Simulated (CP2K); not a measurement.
# C6H12S (cyclopentylmethylsulfide), step by step

We compute a structure relaxation (PM3), then a structure relaxation, then a band of images between two shapes (PM3) of C6H12S (cyclopentylmethylsulfide). 

Program for the calculation: CP2K 2026.2.

2 further runs of the same task are left out: 2 set aside as unsound or not needed.

**What was measured.**

From CRC Handbook of Chemistry and Physics, for the gas at 298.15 K: heat of formation -15.5 kcal/mol.

The results are compared with them further down.

### 1 The system as given

C6H12S has 19 atoms, charge 0, and is taken as a singlet. SMILES: `CSC1CCCC1`. The shape is that of a GFN2-xTB optimisation. This is one conformer, not always the lowest. The run starts from this shape.

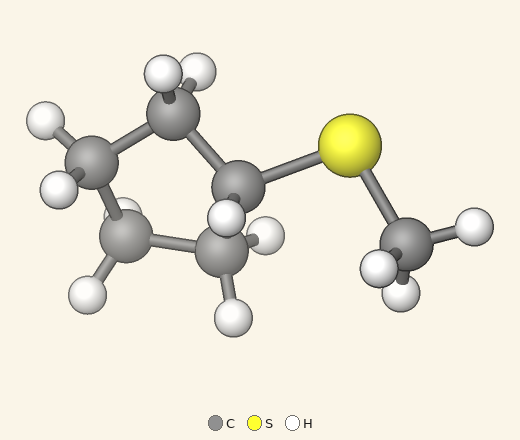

Viewed from a chosen angle; carbon grey, sulfur yellow, hydrogen white.

### 2 A structure relaxation at PM3 (run 1)

File mol.inp:

```
&GLOBAL
  PROJECT mol
  RUN_TYPE GEO_OPT
  PRINT_LEVEL LOW
&END GLOBAL
&MOTION
  &GEO_OPT
    OPTIMIZER BFGS
    MAX_ITER 100
    MAX_FORCE 4.5E-04
    RMS_FORCE 3.0E-04
  &END GEO_OPT
  &PRINT
    &TRAJECTORY
      &EACH
        GEO_OPT 1
      &END EACH
    &END TRAJECTORY
    &FORCES ON
      &EACH
        GEO_OPT 1
      &END EACH
    &END FORCES
    &RESTART OFF
    &END RESTART
    &RESTART_HISTORY OFF
    &END RESTART_HISTORY
  &END PRINT
&END MOTION
&FORCE_EVAL
  METHOD Quickstep
  &DFT
    &QS
      METHOD PM3
      EPS_DEFAULT 1.0E-10
      &SE
        &COULOMB
          CUTOFF [angstrom] 50
          RC_RANGE [angstrom] 0
        &END COULOMB
        &EXCHANGE
          CUTOFF [angstrom] 50
          RC_RANGE [angstrom] 0
        &END EXCHANGE
      &END SE
    &END QS
    &POISSON
      PERIODIC NONE
      POISSON_SOLVER ANALYTIC
    &END POISSON
    &SCF
      SCF_GUESS ATOMIC
      EPS_SCF 1.0E-07
      MAX_SCF 100
      ADDED_MOS 2
      &DIAGONALIZATION
        ALGORITHM STANDARD
      &END DIAGONALIZATION
      &MIXING
        METHOD DIRECT_P_MIXING
        ALPHA 0.4
      &END MIXING
    &END SCF
    &PRINT
      &MOMENTS
        PERIODIC F
        REFERENCE COM
        MAX_MOMENT 1
      &END MOMENTS
      &MULLIKEN OFF
      &END MULLIKEN
      &HIRSHFELD OFF
      &END HIRSHFELD
    &END PRINT
  &END DFT
  &SUBSYS
    &CELL
      ABC 16.5 17.4 16.5
      PERIODIC NONE
    &END CELL
    &COORD
      SCALED T
      C    0.59261939   0.37104253   0.41841424
      S    0.57750182   0.47290977   0.40015121
      C    0.54393212   0.50220402   0.50105727
      C    0.53579758   0.58928218   0.50669061
      C    0.48342121   0.59975805   0.58206333
      C    0.42094121   0.53456839   0.57685848
      C    0.45961212   0.47202644   0.52328636
      H    0.61786364   0.34715345   0.36320333
      H    0.63489818   0.36343333   0.46825000
      H    0.53494788   0.34385230   0.43193364
      H    0.58972606   0.48159943   0.54374636
      H    0.59423818   0.61800977   0.51089485
      H    0.50429515   0.61054713   0.45305788
      H    0.52076000   0.59302471   0.63618576
      H    0.45495394   0.65614770   0.58434030
      H    0.36510182   0.55530805   0.54928697
      H    0.40597030   0.51255977   0.63679667
      H    0.42428848   0.46401207   0.46807424
      H    0.46306545   0.41692874   0.55443788
    &END COORD
  &END SUBSYS
&END FORCE_EVAL
```

Launch:

```console
$ OMP_NUM_THREADS=1 cp2k.psmp mol.inp > mol.out
```

Log:

```text
CP2K| version string:                                       CP2K version 2026.2
 CP2K| Input file name                                                   mol.inp

 GLOBAL| Basis set file name                                           BASIS_SET
 GLOBAL| Potential file name                                           POTENTIAL
 GLOBAL| Coordinate file name                                      __STD_INPUT__
 GLOBAL| Method name                                                        CP2K
 GLOBAL| Project name                                                        mol
 GLOBAL| Run type                                                        GEO_OPT
 GLOBAL| FFT library                                                       FFTW3
 GLOBAL| Diagonalization library                                       ScaLAPACK
 GLOBAL| Global print level                                                  LOW
 GLOBAL| Total number of message passing processes                             1
 GLOBAL| Number of threads for this process                                    1
 GLOBAL| CPU model name                                 Intel(R) Xeon(R) 6975P-C

 GENERATE|  Preliminary Number of Bonds generated:                             0
 GENERATE|  Achieved consistency in connectivity generation.

                                   2008 - 2015

 SEMIEMPIRICAL|                             Coulomb Integral cutoff/taper values
 SEMIEMPIRICAL| Cutoff [a.u.]                                             94.486
 SEMIEMPIRICAL| Taper  [a.u.]                                             94.486
 SEMIEMPIRICAL| Range  [a.u.]                                              0.000

 SEMIEMPIRICAL|                            Exchange Integral cutoff/taper values
 SEMIEMPIRICAL| Cutoff [a.u.]                                             94.486
 SEMIEMPIRICAL| Taper  [a.u.]                                             94.486
 SEMIEMPIRICAL| Range  [a.u.]                                              0.000

 TOTAL NUMBERS AND MAXIMUM NUMBERS

  Total number of            - Atomic kinds:                                   3
                             - Atoms:                                         19
                             - Shell sets:                                    26
                             - Shells:                                        26
                             - Primitive Cartesian functions:                156
                             - Cartesian basis functions:                     40
                             - Spherical basis functions:                     40

  Maximum angular momentum of the orbital basis functions:                     1

 SCF PARAMETERS         Density guess:                                    ATOMIC
                        --------------------------------------------------------
                        max_scf:                                             100
                        max_scf_history:                                       0
                        max_diis:                                              4
                        --------------------------------------------------------
                        eps_scf:                                        1.00E-07
                        eps_scf_history:                                0.00E+00
                        eps_diis:                                       1.00E-01
                        eps_eigval:                                     1.00E-05
                        --------------------------------------------------------
                        level_shift [a.u.]:                             0.000000
                        added MOs                                         2    0
                        --------------------------------------------------------
                        Mixing method:                           DIRECT_P_MIXING
                        --------------------------------------------------------
                        No outer SCF

 BFGS| Use rational function optimization for step estimation:                NO
 BFGS| Use model Hessian for initial guess:                                  YES
 BFGS| Restart Hessian:                                                       NO
 BFGS| Trust radius:                                                       0.472

 *******************************************************************************
 ***                     STARTING GEOMETRY OPTIMIZATION                      ***
 ***                                   BFGS                                  ***
 *******************************************************************************

 Extrapolation method: initial_guess

 Number of electrons:                                                         42
 Number of occupied orbitals:                                                 21
 Number of molecular orbitals:                                                23

 Number of orbital functions:                                                 40
 Number of independent orbital functions:                                     40

 SCF WAVEFUNCTION OPTIMIZATION

[... 36 lines left out ...]
 SE_DIPOLE| Moment [a.u.]           0.15754318       0.37897595      -0.66384354
[... 55 lines left out ...]
 SE_DIPOLE| Dipole type                                             non-periodic
[... 24 lines left out ...]
 OPT| RMS step size is converged                                              NO
[... 51 lines left out ...]
  Heat of formation [kcal/mol]:                               -17.67493993104349
[... 25 lines left out ...]
 OPT| Convergence limit for RMS step size                           0.0015000000
[... 48 lines left out ...]
  Total energy [eV]:                                        -1082.94015271111766
[... 25 lines left out ...]
 OPT| Maximum step size is converged                                          NO
[... 44 lines left out ...]
  *** SCF run converged in    11 steps ***
[... 31 lines left out ...]
 OPT| Convergence limit for maximum step size                       0.0030000000
[... 31 lines left out ...]
  Step     Update method      Time    Convergence         Total energy    Change
[... 35 lines left out ...]
 OPT| Total energy [hartree]                                      -39.7977334982
[... 22 lines left out ...]
 OPT| RMS gradient is converged                                               NO
[... 47 lines left out ...]
 SE_DIPOLE| Derivative [a.u.]       0.00000000       0.00000000       0.00000000
[... 28 lines left out ...]
 OPT| Convergence limit for RMS gradient                            0.0003000000
[... 50 lines left out ...]
 SE_DIPOLE| Moment [Debye]          0.34801450       0.95480224      -1.69592955
[... 26 lines left out ...]
 OPT| Maximum gradient is converged                                           NO
[... 48 lines left out ...]
 SE_DIPOLE| Moment [a.u.]           0.12313326       0.38013627      -0.66764006
[... 26 lines left out ...]
 OPT| Convergence limit for maximum gradient                        0.0004500000
[... 48 lines left out ...]
 SE_DIPOLE| Dipole type                                             non-periodic
[... 24 lines left out ...]
 OPT| RMS step size is converged                                              NO
[... 49 lines left out ...]
  Heat of formation [kcal/mol]:                               -18.70322829045140
[... 25 lines left out ...]
 OPT| Convergence limit for RMS step size                           0.0015000000
[... 47 lines left out ...]
  Total energy [eV]:                                        -1082.98380010365418
[... 25 lines left out ...]
 OPT| Maximum step size is converged                                          NO
[... 43 lines left out ...]
  *** SCF run converged in    10 steps ***
[... 31 lines left out ...]
 OPT| Convergence limit for maximum step size                       0.0030000000
[... 31 lines left out ...]
  Step     Update method      Time    Convergence         Total energy    Change
[... 35 lines left out ...]
 OPT| Total energy [hartree]                                      -39.7990765011
[... 22 lines left out ...]
 OPT| RMS gradient is converged                                               NO
[... 49 lines left out ...]
 SE_DIPOLE| Derivative [a.u.]       0.00000000       0.00000000       0.00000000
[... 28 lines left out ...]
 OPT| Convergence limit for RMS gradient                            0.0003000000
[... 49 lines left out ...]
 SE_DIPOLE| Moment [Debye]          0.15898694       0.98840553      -1.62098394
[... 26 lines left out ...]
 OPT| Maximum gradient is converged                                           NO
[... 48 lines left out ...]
 SE_DIPOLE| Moment [a.u.]           0.06105762       0.39045057      -0.63665808
[... 26 lines left out ...]
 OPT| Convergence limit for maximum gradient                        0.0004500000
[... 48 lines left out ...]
 SE_DIPOLE| Dipole type                                             non-periodic
[... 24 lines left out ...]
 OPT| RMS step size is converged                                             YES
[... 48 lines left out ...]
  Heat of formation [kcal/mol]:                               -18.95322051984601
[... 25 lines left out ...]
 OPT| Convergence limit for RMS step size                           0.0015000000
[... 47 lines left out ...]
  Total energy [eV]:                                        -1082.98959229215234
[... 1 line left out ...]
  Atomic reference energy [eV]:                              1082.16769347226227
  Heat of formation [kcal/mol]:                               -18.95343855072927

 SE_DIPOLE| Dipole type                                             non-periodic
 SE_DIPOLE| Moment [a.u.]           0.06138018       0.39084022      -0.63648799
 SE_DIPOLE| Moment [Debye]          0.15601285       0.99341665      -1.61779094
 SE_DIPOLE| Derivative [a.u.]       0.00000000       0.00000000       0.00000000

 ENERGY| Total FORCE_EVAL ( QS ) energy [hartree]            -39.799136934787398

 OPT| **************************************************************************
 OPT| Step number                                                             19
 OPT| Optimization method                                                   BFGS
 OPT| Total energy [hartree]                                      -39.7991369348
 OPT| Effective energy change [hartree]                            -0.0000003475
 OPT| Predicted energy change [hartree]                            -0.0000002348
 OPT| Scaling factor                                                0.0000000000
 OPT| Step size                                                     0.0009140458
 OPT| Trust radius                                                  0.4724315332
 OPT| Decrease in energy                                                     YES
 OPT| Used time [s]                                                        0.021
 OPT|
 OPT| Maximum step size                                             0.0009140458
 OPT| Convergence limit for maximum step size                       0.0030000000
 OPT| Maximum step size is converged                                         YES
 OPT|
 OPT| RMS step size                                                 0.0003186344
 OPT| Convergence limit for RMS step size                           0.0015000000
 OPT| RMS step size is converged                                             YES
 OPT|
 OPT| Maximum gradient                                              0.0000756627
 OPT| Convergence limit for maximum gradient                        0.0004500000
 OPT| Maximum gradient is converged                                          YES
 OPT|
 OPT| RMS gradient                                                  0.0000312832
 OPT| Convergence limit for RMS gradient                            0.0003000000
 OPT| RMS gradient is converged                                              YES
 OPT| **************************************************************************
 OPT| Estimated peak process memory after this step [MiB]                    189

 *******************************************************************************
 ***                    GEOMETRY OPTIMIZATION COMPLETED                      ***
 *******************************************************************************

 write_final_structure: Optimization converged, writing XYZ file gladly:
  mol-FINAL-1_19.xyz

 write_final_structure: Optimization converged, writing CIF file gladly:
  mol-FINAL-1_19.cif

 write_final_structure: Done!

                    Reevaluating energy at the minimum

 Extrapolation method: ASPC

 Number of electrons:                                                         42
 Number of occupied orbitals:                                                 21
 Number of molecular orbitals:                                                23

 Number of orbital functions:                                                 40
 Number of independent orbital functions:                                     40

 SCF WAVEFUNCTION OPTIMIZATION

  Step     Update method      Time    Convergence         Total energy    Change
  ------------------------------------------------------------------------------
     1 P_Mix/Diag. 0.40E+00    0.0     0.00200916       -39.7991202076 -3.98E+01
     2 P_Mix/Diag. 0.40E+00    0.0     0.00156938       -39.7991247198 -4.51E-06
     3 DIIS/Diag.  0.20E-03    0.0     0.00217846       -39.7991282975 -3.58E-06
     4 DIIS/Diag.  0.27E-04    0.0     0.00006028       -39.7991369187 -8.62E-06
     5 DIIS/Diag.  0.46E-04    0.0     0.00004130       -39.7991368864  3.22E-08
     6 DIIS/Diag.  0.33E-04    0.0     0.00010077       -39.7991369105 -2.40E-08
     7 DIIS/Diag.  0.30E-06    0.0     0.00000080       -39.7991369348 -2.43E-08
     8 DIIS/Diag.  0.13E-06    0.0     0.00000035       -39.7991369348 -2.42E-12
     9 DIIS/Diag.  0.76E-07    0.0     0.00000034       -39.7991369348 -1.85E-13
    10 DIIS/Diag.  0.34E-07    0.0     0.00000006       -39.7991369348 -3.41E-13

  *** SCF run converged in    10 steps ***

  Core-core repulsion energy [eV]:                           4075.92730298105016
  Core Hamiltonian energy [eV]:                             -1602.56205900643454
  Two-electron integral energy [eV]:                        -7112.70967253353774
  Electronic energy [eV]:                                   -5158.91689527320432

  Total energy [eV]:                                        -1082.98959229215347

  Atomic reference energy [eV]:                              1082.16769347226227
  Heat of formation [kcal/mol]:                               -18.95343855075603

 SE_DIPOLE| Dipole type                                             non-periodic
 SE_DIPOLE| Moment [a.u.]           0.06138031       0.39084032      -0.63648792
 SE_DIPOLE| Moment [Debye]          0.15601317       0.99341691      -1.61779076
 SE_DIPOLE| Derivative [a.u.]       0.00000000       0.00000000       0.00000000

 ENERGY| Total FORCE_EVAL ( QS ) energy [hartree]            -39.799136934787626

 MEMORY| Estimated peak process memory [MiB]                                 189

 -------------------------------------------------------------------------------
 -                                                                             -
 -                                T I M I N G                                  -
 -                                                                             -
 -------------------------------------------------------------------------------
 SUBROUTINE                       CALLS  ASD         SELF TIME        TOTAL TIME
                                MAXIMUM       AVERAGE  MAXIMUM  AVERAGE  MAXIMUM
 CP2K                                 1  1.0    0.003    0.003    0.489    0.489
 cp_geo_opt                           1  2.0    0.000    0.000    0.482    0.482
 geoopt_bfgs                          1  3.0    0.003    0.003    0.482    0.482
 cp_eval_at                          21  4.0    0.002    0.002    0.463    0.463
 qs_forces                           20  5.0    0.001    0.001    0.443    0.443
 qs_energies                         21  6.0    0.001    0.001    0.405    0.405
 scf_env_do_scf                      21  7.0    0.000    0.000    0.363    0.363
 scf_env_do_scf_inner_loop          238  8.0    0.010    0.010    0.363    0.363
 qs_scf_new_mos                     238  9.0    0.002    0.002    0.248    0.248
 calculate_dm_sparse                258 10.0    0.001    0.001    0.138    0.138
 cp_dbcsr_plus_fm_fm_t              258 11.0    0.002    0.002    0.137    0.137
 rebuild_ks_matrix                  258  9.7    0.000    0.000    0.112    0.112
 build_se_fock_matrix               258 10.7    0.002    0.002    0.112    0.112
 dbcsr_multiply_generic             258 12.0    0.006    0.006    0.103    0.103
 qs_ks_update_qs_env                238  9.0    0.001    0.001    0.088    0.088
 -------------------------------------------------------------------------------

 -------------------------------------------------------------------------------
```

Wall time 1.4 s (1 thread of Intel Xeon 6975P-C (Granite Rapids), shared host); peak memory 0.19 GiB.

The path in brief:

```csv
step,energy from the first frame kept (eV),largest force (eV/Å)
1,0.0000,0.4124
2,-0.0143,0.2199
3,-0.0203,0.1400
4,-0.0246,0.1085
5,-0.0316,0.1388
6,-0.0362,0.1078
7,-0.0397,0.0731
8,-0.0457,0.1161
9,-0.0524,0.2244
10,-0.0589,0.2521
11,-0.0640,0.1749
12,-0.0667,0.0775
13,-0.0681,0.0701
14,-0.0690,0.0800
15,-0.0695,0.0428
16,-0.0697,0.0201
17,-0.0697,0.0233
18,-0.0697,0.0110
19,-0.0698,0.0051
20,-0.0698,0.0051
```

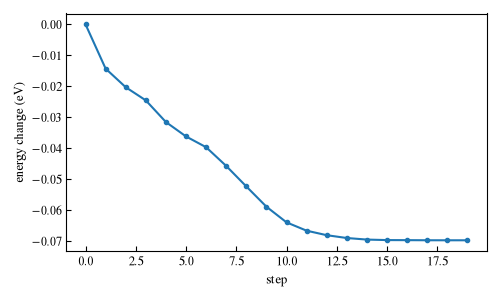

Energy along the run.

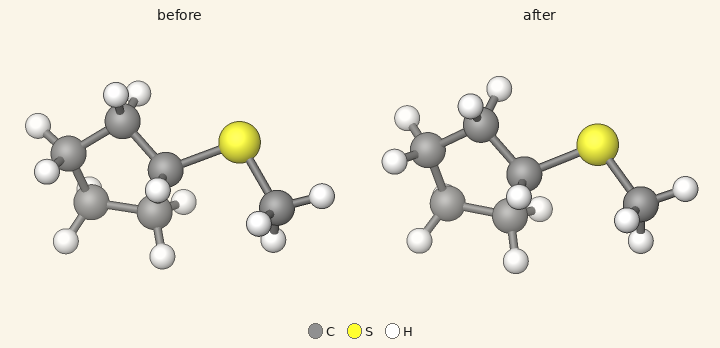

Before and after, at one scale.

After the run. Some bond lengths: C1–S2 1.802 Å, S2–C3 1.835 Å, C3–C4 1.527 Å, C4–C5 1.525 Å, C5–C6 1.527 Å, C3–C7 1.530 Å, C6–C7 1.527 Å, C1–H8 1.097 Å, C1–H9 1.096 Å, C1–H10 1.096 Å, C3–H11 1.114 Å, C4–H12 1.105 Å, C4–H13 1.109 Å, C5–H14 1.106 Å, C5–H15 1.105 Å, C6–H16 1.106 Å. Some angles: C1–S2–C3 102.5°, S2–C3–C4 109.1°, S2–C3–C7 114.1°, C4–C3–C7 105.9°, C3–C4–C5 106.0°, C4–C5–C6 107.0°, C5–C6–C7 107.4°, C3–C7–C6 107.0°, S2–C1–H8 107.7°, S2–C1–H9 112.9°.

(Part 1 of 3 ends here.)
